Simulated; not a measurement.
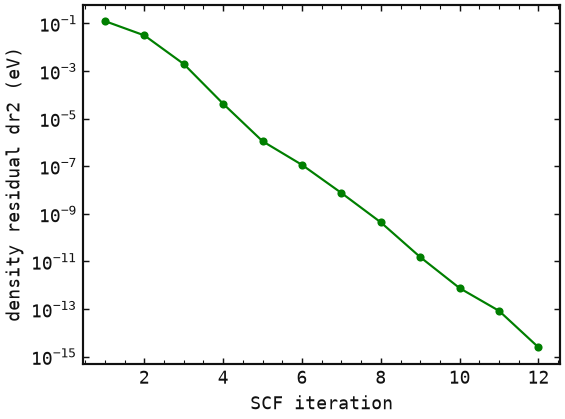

The plot shows the SCF iterations of a calculation: density residual dr2. The starting density is a sum of atomic densities corrected by a trained network.

Program: an electronic-structure code.

```
crystal:
  lattice:
    - [2.5228393509, 1.4565619783, 4.4409048145]
    - [-2.5228393509, 1.4565619783, 4.4409048145]
    - [0.0, -2.9131239567, 4.4409048145]
  atoms:
    - { symbol: Ti, position: [0.15143967, 0.15143967, 0.15143967] }
    - { symbol: Ti, position: [0.60535, 0.39465, 0.0] }
    - { symbol: Ti, position: [0.0, 0.60535, 0.39465] }
    - { symbol: Ti, position: [0.84856033, 0.84856033, 0.84856033] }
    - { symbol: Ti, position: [0.39465, 0.0, 0.60535] }
    - { symbol: Si, position: [0.5, 0.5, 0.5] }
basis:
  ecutwfc: 420
kpoints:
  mp_grid: { grid: [12, 12, 12] }
hamiltonian:
  xc: pbesol
scf:
  occupations: { method: gaussian, width: 0.1 }
  max_iter: 12
  convergence: { dr2_threshold: "1e-19 eV" }
output:
  forces: true
  stress: true
  eigenvalues: true
```

Command:
```bash
dft run input.yaml --threads 1 --pin off --max-ram 2560MiB --backend cpu --events-out ev --progress --plain --runs-dir out
```

Question: How did this run end?

Answer: It did not converge: it stopped after 12 iterations. The residual is still falling at the last step (down to 2.5 × 10⁻¹⁵). From the first spectrum the program read the system as a metal and chose the Kerker preconditioner.

Time and hardware: the PBEsol single point behind this (6 atoms in its input) lasted 89 s of wall time on one thread of Arm Neoverse V2, with a peak memory of 0.7 GiB. The host was shared, and the program was a development build.
